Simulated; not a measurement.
# MgAl₂C₂: crystal structure

MgAl₂C₂ in the trigonal space group P3̄m1, with a = 3.391 Å and c = 5.825 Å. Cell and atoms were relaxed with PBE.

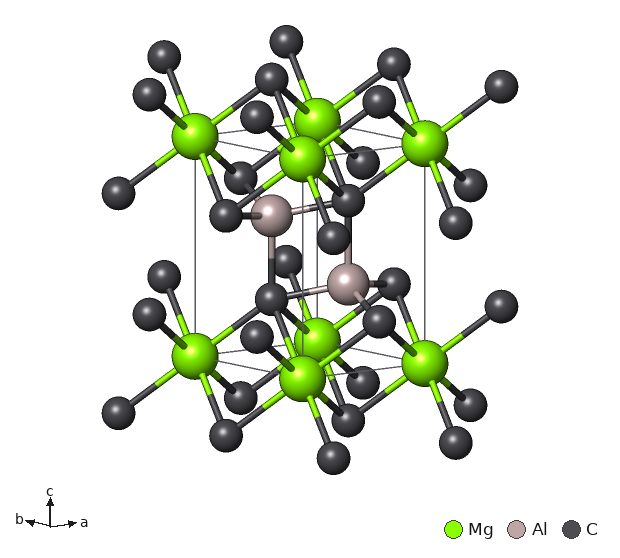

The frame is the conventional cell. Atoms beyond the cell are drawn where they complete the neighbours of those inside.

Each Mg has six C neighbours, 2.51 Å away, at the corners of an octahedron. Each Al has four C neighbours, three at 2.01 Å and one at 2.21 Å, at the corners of a distorted tetrahedron. The MgC₆ octahedra share edges with one another. The AlC₄ tetrahedra share edges and corners with one another. Each C is bound to four Al and three Mg. The bonds link all atoms into one three-dimensional net.

With 1 formula unit in a cell of 58.0 Å³ the density is 2.93 g/cm³. The run says nothing on whether this crystal structure is the stable one.

Measured cost: 6.1 s on 1 thread of Intel Xeon Platinum 8488C (Sapphire Rapids), shared host (cell relaxation, PBE, MgAl2C2, 5 atoms, k-mesh 9×9×5, cutoff 420 eV).
